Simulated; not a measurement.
## OsNHO3 (charge −1): single-point calculation

System: OsNHO3 (OsO3(NH)), charge −1, multiplicity 2.
Method: UKS LC-wPBE with omega 0.3 1/bohr/def2-TZVP.

The geometry comes from this level: PBE0-D4/def2-SVP.

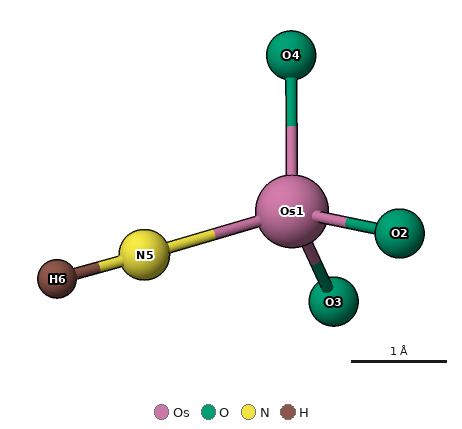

*The structure as given in the input (ball-and-stick view, seen at a tilt; atoms are numbered from 1 in the order of the input). Sticks mark near contacts.*

Bond lengths as drawn: H–N 1.01 Å, N–Os 1.71 Å and O–Os 1.70 Å.

## Input file
```yaml
crystal:
  periodic: [false, false, false]
  atoms:
    - {symbol: Os, position_ang: [0.214784, 0.370781, 0.144811]}
    - {symbol: O, position_ang: [0.207317, 0.399298, 1.846363]}
    - {symbol: O, position_ang: [1.823502, 0.369319, -0.411003]}
    - {symbol: O, position_ang: [-0.582710, 1.754390, -0.443317]}
    - {symbol: N, position_ang: [-0.583343, -1.033927, -0.411707]}
    - {symbol: H, position_ang: [-1.079560, -1.859860, -0.725135]}
basis:
  gaussian: {orbitals: def2-TZVP, initial_orbitals: start.molden}
total_charge: -1
magnetization: {spin_polarized: true, initial_magnetization: 1}
hamiltonian: {xc: {name: LC-wPBE, parameters: {omega: 0.3/bohr}}}
scf: {omitted_lower_state_checks: [starts]}
output: {orbitals: {seedname: orbitals}}
```

Hardware: 4 threads of Arm Neoverse V1, 23 GiB of memory available, shared host.

Launch command:
```bash
dft run in.yaml --threads 4 --pin off --events-out ev --progress --plain --max-ram 3916MiB
```

## The program's output
```
Functional definition: LC-wPBE
  name "LC-wPBE"
  cite "Vydrov & Scuseria, J. Chem. Phys. 125, 234109 (2006) doi:10.1063/1.2409292"
  cite "Heyd & Scuseria, J. Chem. Phys. 120, 7274 (2004) doi:10.1063/1.1668634"
  cite "Ernzerhof & Perdew, J. Chem. Phys. 109, 3313 (1998) doi:10.1063/1.476928"
  cite "Perdew, Burke & Ernzerhof, Phys. Rev. Lett. 77, 3865 (1996) doi:10.1103/PhysRevLett.77.3865"
  parent pbe
  parameter omega = 0.4/bohr
  exchange = pbe_x_sr(omega) + exact_x_lr(omega)
  correlation = pbe_c
  with omega = 0.3/bohr from the input
these checks for a lower state are left out or cut short: starts
1004 factors; their error is unknown
212 factors; integrals over basis functions are off by at most 5.2e-6 eV
mean field evaluation 1: about -10114.9374 eV, gradient 1.8e1 eV
mean field evaluation 2: about -10115.1822 eV, gradient 3.9e-1 eV
mean field evaluation 4: about -10115.1699 eV, gradient 1.9e-1 eV
mean field evaluation 8: about -10115.1699 eV, gradient 1.2e-4 eV
mean field evaluation 16: about -10115.1699 eV, gradient 1.9e-6 eV
mean field -10115.16993134 eV, -371.7256386683 hartree, gradient 1.9e-6 eV, S^2 0.754498; 0 other end points of the search recorded, 0 dependent functions left out
reference -10115.16993135 eV, -371.7256386688 hartree; 25, 24 occupied and 145, 146 virtual orbitals, 1004 factors
Total energy: -10115.16993135 eV, -371.7256386688 hartree
Checks for a lower state left out: starts
```

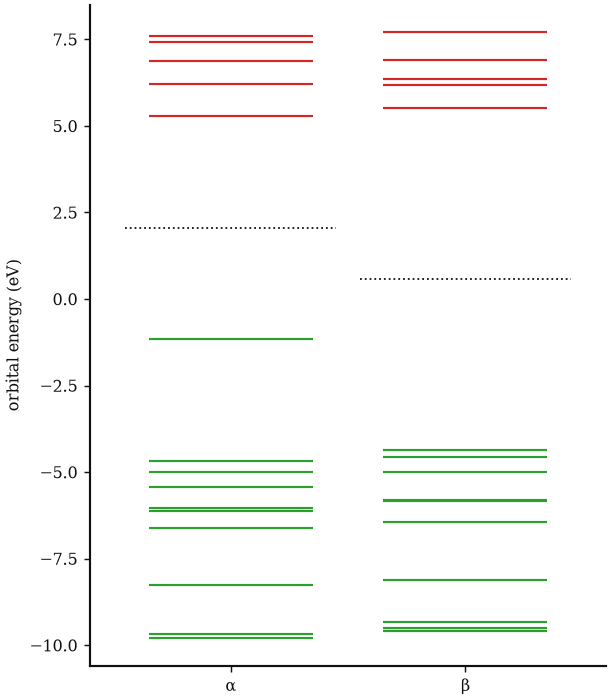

*Orbital energies near the frontier for α and β spins; the dotted line parts filled from empty levels, and levels within 0.02 eV of each other stand side by side.*

α: highest filled −1.16 eV, lowest empty 5.29 eV, 6.45 eV apart; β: highest filled −4.37 eV, lowest empty 5.52 eV, 9.89 eV apart.

## Results in brief

- outcome: converged
- total energy: −10115.1699 eV
- ⟨S²⟩: 0.754
- SCF solution under orbital rotations: stable
- HOMO (either spin): −1.16 eV
- LUMO (either spin): 5.29 eV
- wall time: 8.5 s (CPU time 32 s)
- peak memory: 0.46 GiB
